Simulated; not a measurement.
# Charge state 0 of Pb_Ca in CaO (Fm-3m), part 2 of 2

Wanted: the geometry of Pb_Ca at charge 0 in CaO (Fm-3m), and the states that it brings. We take a cell of 54 host atoms with 1 Ca taken out and 1 Pb put in.

Plane-wave PAW DFT, r2SCAN; relaxation and single points of a defect supercell.

So far: Starting point; Geometry, r2SCAN.

**3. Single point on the relaxed structure**

Level of this step: plane-wave PAW DFT, r2SCAN; single point of a neutral defect supercell on the structure relaxed with r2SCAN; PAW set soft_1.

The relaxed structure is kept and the sampling changed to a 2×2×2 shifted mesh. This run also reports how far each state near the gap is spread.

The sampling is now a 2×2×2 shifted mesh.

The input, q0.point/input.yaml:

```yaml
crystal:
  checkpoint: "../q0.relax.run"
  host: checkpoint
basis:
  ecutwfc: 500
  xc_grid: 2
hamiltonian:
  xc: r2scan
  pseudopotentials: { kind: paw, paw: { folder: soft_1 } }
kpoints:
  mp_grid: { grid: [2, 2, 2], shift: [0.5, 0.5, 0.5] }
scf:
  occupations: { method: fermi_dirac, width: 0.01 }
  max_iter: 60
output:
  forces: true
  eigenvalues: true
  charged_corrections:
    epsilon: 3.85
    static_epsilon: 16.67
    defect_position: [0.666667, 0.666667, 0.333333]
  eigenstates: { localisation: true }
  populations: true
  band_densities: [{ bands: [v1, v1] }, { bands: [c1, c1] }]
  write_density: true
  write_potential: true
  volumetric_format: npy
checkpoint:
  read: "../q0.relax.run"
  write: "../q0.point.run"
  compress: false
  write_wavefunctions: false
  write_every: 100000
```

Started as:

```sh
$ dft run input.yaml --threads 4 --pin off --max-ram 7536MiB --backend cpu --events-out ev --progress --plain --runs-dir out
```

Numbers of over 12 decimals in the logs are rounded to 6 here.

The log of the run:

```text
[...]
crystal.checkpoint: the structure is that of <dir>, a `relax` run, at its step 6: its result, under r2scan at a charge of 0 e; 54 atoms read, 0 with a starting moment; crystal.structure_sha256 for this input is
[...]
Crystal: 54 atoms, lattice volume = 744.345 Å³
Basis set: ecut = 500 eV, 18883 PW (Γ), exchange–correlation on 150×150×150 points (8 copies of the dense FFT grid, shifted against one another)
Bands: 272, of which v1, the nominal top of the filled ones, is band 218 counted from 1 (217 counted from 0)
Symmetry: 1 space group operations
[...]
k-points: 4 of 8 (time reversal used)
[...]
Stability of the state it starts from, as read at its close in the unpolarized treatment: not read negative (Ritz values of 1 − χ₀K, real part plus size of imaginary part, from 1.0 to 1.9, by its mixing steps under no symmetry)
[...]
SCF iter   6: F=-74737.087496 eV  HF=-74737.087496 eV  |F-HF|=1.78e-8  |Δ(HF+E_count)|=   5.99e-8  Δρ=2.35e-6  dr2=3.07e-8  dr2_τ=5.12e-9  ethr=2.29e-11  ⟨swp⟩=18.8  Hψ=8906  notcnv=0
SCF 1 converged in 6 iterations: F = -74737.087496 eV  dr2 = 3.07e-8
[...]
SCF converged after 6 iterations
Free energy (F): -74737.087496 eV
[...]
Internal energy: -74737.087496 eV  (E = F + TS)
E sigma→0 (E₀):  -74737.087496 eV
Fermi energy:    10.450915 eV
[...]
--- Forces (eV/Å), atoms counted from 1 ---
  atom   1  Ca    -0.00396750    -0.00703101    -0.00689847
  atom   2  O     -0.00938518    -0.00935761     0.00158934
  [... 25 atoms left out ...]
  atom  28  O     -0.01356541    -0.01420733    -0.02353473
  [... 3 atoms left out ...]
  atom  32  O     -0.01298247    -0.02974798    -0.01302186
  [... 1 atom left out ...]
  atom  34  O      0.03317239     0.01530988     0.01083904
  atom  35  Ca    -0.00360270    -0.00255874     0.00690840
  [... 8 atoms left out ...]
  atom  44  O     -0.01940412    -0.01261781    -0.01284032
  [... 1 atom left out ...]
  atom  46  O      0.01157694     0.02318067     0.01311258
  atom  47  Ca    -0.00342172    -0.00568144     0.00886970
  [... 2 atoms left out ...]
  atom  50  O      0.00926973     0.01230042     0.02769593
  atom  51  Pb    -0.00959974    -0.00213541    -0.00019772
  [... 1 atom left out ...]
  atom  53  Ca    -0.00408478    -0.00346175     0.00347484
  [... 1 atom left out ...]
  max |Σ_I F_I| component: 8.53e-2 eV/Å
--- Band table (eV) ---
[...]
[... further k-points left out ...]
--- Löwdin populations: 54 sites ---
  site symbol       q [e]
     0     Ca      8.3328
     1      O      7.3675
  [... 25 atoms left out ...]
    27      O      7.2619
  [... 3 atoms left out ...]
    31      O      7.2616
  [... 1 atom left out ...]
    33      O      7.2609
    34     Ca      8.3310
  [... 8 atoms left out ...]
    43      O      7.2622
  [... 1 atom left out ...]
    45      O      7.2615
    46     Ca      8.3310
  [... 2 atoms left out ...]
    49      O      7.2612
    50     Pb     13.3612
  [... 1 atom left out ...]
    52     Ca      8.3312
  [... 1 atom left out ...]
  spilling = 0.017630 (of n_electrons = 436.000000)
--- Band densities, each state counted as filled ---
  window                                       electrons  max residual (eV)  cut levels
  bands: [v1, v1]                               2.000000             3.4e-9           0
  bands: [c1, c1]                               2.000000             1.9e-4           0
```

It took 1.7 min on 4 threads of Arm Neoverse V1, shared host; peak memory 4.8 GiB.

Under r2SCAN at a 2×2×2 shifted mesh the largest force component on this structure is 0.03 eV/Å.

States next to the filling edge at the first k-point, on the run's own zero (eigenstates.tsv). The participation number counts the atoms that a state is spread over, of 54; bands count from 0.

```csv
spin,band,energy (eV),occupation,participation,largest share on,share
both,212,7.225,2.00,27.4,O18,0.06
both,213,7.225,2.00,26.8,O2,0.06
both,214,7.346,2.00,28.2,O16,0.05
both,215,7.517,2.00,29.3,O10,0.04
both,216,7.517,2.00,29.3,O22,0.04
both,217,8.715,2.00,8.5,Pb51,0.20
both,218,12.330,0.00,45.8,Ca5,0.03
both,219,12.399,0.00,44.5,Ca27,0.03
both,220,12.399,0.00,44.5,Ca17,0.03
both,221,12.765,0.00,33.9,Pb51,0.08
both,222,12.853,0.00,43.8,Pb51,0.04
```

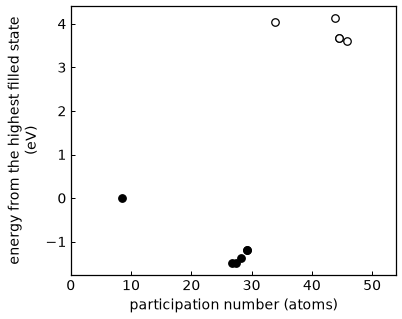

States next to the filling edge at the first k-point: energy against spread. Filled marks are occupied, open marks empty.

Under r2SCAN at the first k-point of a 2×2×2 shifted mesh, the highest filled state is spread over 8 of 54 atoms, and the lowest empty one, 3.61 eV above it, is spread over 46 of 54 atoms.

Valence electrons by atom (Löwdin), nearest atoms first, with the excess over far atoms of the same element, which can also hold differences between inequivalent host sites (the log counts sites from 0):

```csv
atom,distance from the centre (Å),electrons,excess
Pb51,0.01,13.361,-
O34,2.50,7.261,-0.107
O46,2.51,7.262,-0.107
O28,2.51,7.262,-0.106
O50,2.51,7.261,-0.107
O32,2.52,7.262,-0.107
O44,2.52,7.262,-0.106
Ca53,3.40,8.331,-0.004
```

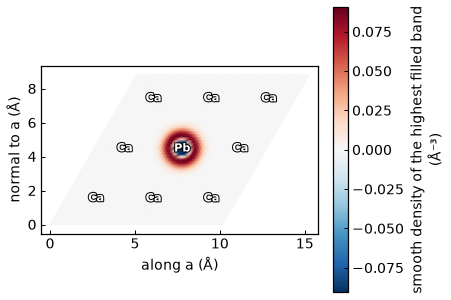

Smooth density of the highest filled band in the ac plane at fractional y = 0.667, through the centre, with atoms of Ca and Pb within 0.45 Å of it.

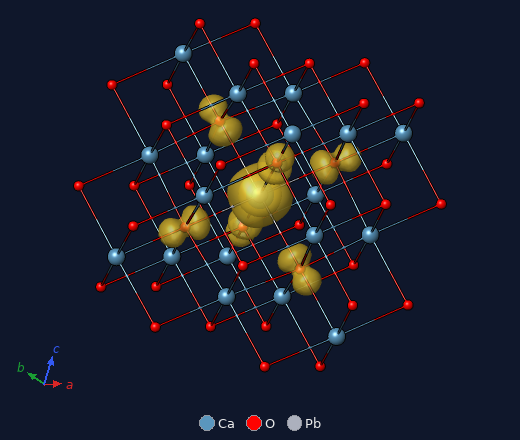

Surfaces of smooth density of the highest filled band = ±0.069 Å⁻³, which hold about 50 % of the integral of its size. The two colours are the two signs. Atoms within 5.5 Å of the centre are drawn.

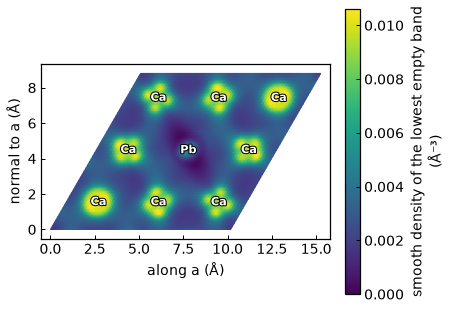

Smooth density of the lowest empty band in the ac plane at fractional y = 0.667, through the centre, with atoms of Ca and Pb within 0.45 Å of it.

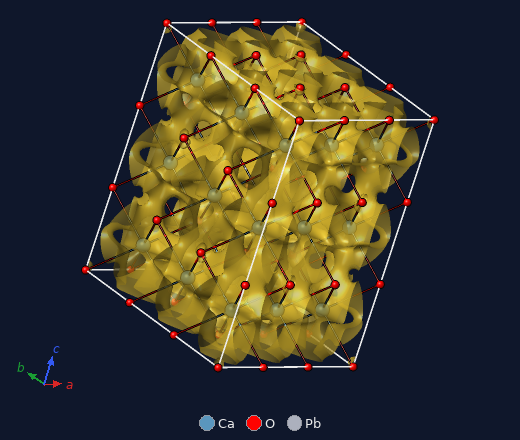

Surface of smooth density of the lowest empty band = 0.0025 Å⁻³, which holds about 70 % of the integral of its size. Bonds to atoms that aren't drawn are left out.

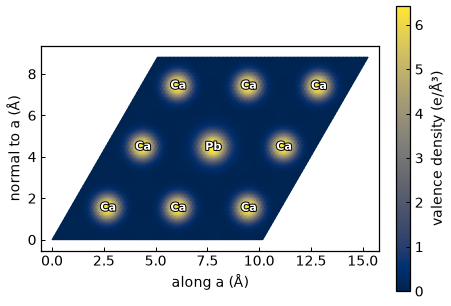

Valence density in the ac plane at fractional y = 0.667, through the centre, with atoms of Ca and Pb within 0.45 Å of it. It is the smooth field of the valence electrons, not physical close to the nuclei.

From the caveats of place-levels on the r2SCAN run of this state at a 2×2×2 shifted mesh, each cut to its opening words:

- charge 0: its alignment with the host at atomic sites is doubtful: the cell is too small to show whether the defect's potential has decayed: take a larger one

**4. Outcome**

```json
{
 "charge": "0",
 "total moment": "none, the run has no spin polarisation",
 "energy gained in the first finished relaxation of this state as set up": "1.28 eV, from the randomly displaced start",
 "largest displacement from the ideal sites": "0.12 Å",
 "neighbours of Pb51": "O 2.51, O 2.51, O 2.51, O 2.51, O 2.51, O 2.52 Å",
 "move of Pb51 off its site": "0.00 Å",
 "highest filled state at the first k-point": "spread over 8 of 54 atoms",
 "lowest empty state at the first k-point": "3.61 eV above it, spread over 46 of 54 atoms"
}
```

**Reading.** At charge 0 the cell relaxes by 1.28 eV from its start (a figure that depends in part on that start) in its first finished relaxation; after the last one (r2SCAN) atoms stand up to 0.12 Å from the ideal sites; at the first k-point the highest filled state is spread over 8 of 54 atoms and the lowest empty one lies 3.61 eV above it. place-levels (r2SCAN) holds charge 0 at 0 μB, and puts (+1/0) at 1.18 eV and (0/−1) at 4.23 eV (with band filling) above the valence top, with a gap of 4.20 eV. The energy fell by 1.276 eV from the randomly displaced start; against the sites as typed, O44 ends farthest off, by 0.12 Å, once the mean shift is taken out. What this leaves open: r2SCAN makes the gap too small and tends to spread out bound carriers; spin–orbit coupling, which can matter with heavy atoms, is left out.

[Logs are printed without paths, hosts, clocks, repeated set-up lines and the standing remarks that a program may print on its own settings, such as how far it seeks lower states.]

[Hosts, paths, dates, database ids (printed as entryN), source tags and the programs' standing remarks are cut or masked in the printed files.]

[A defect's name tells the site on which it was built; relaxed atoms can leave that site.]

[For some hosts the program warned that the k-mesh of the response run may be too coarse for force constants and the static dielectric constant; such warnings are not shown here.]
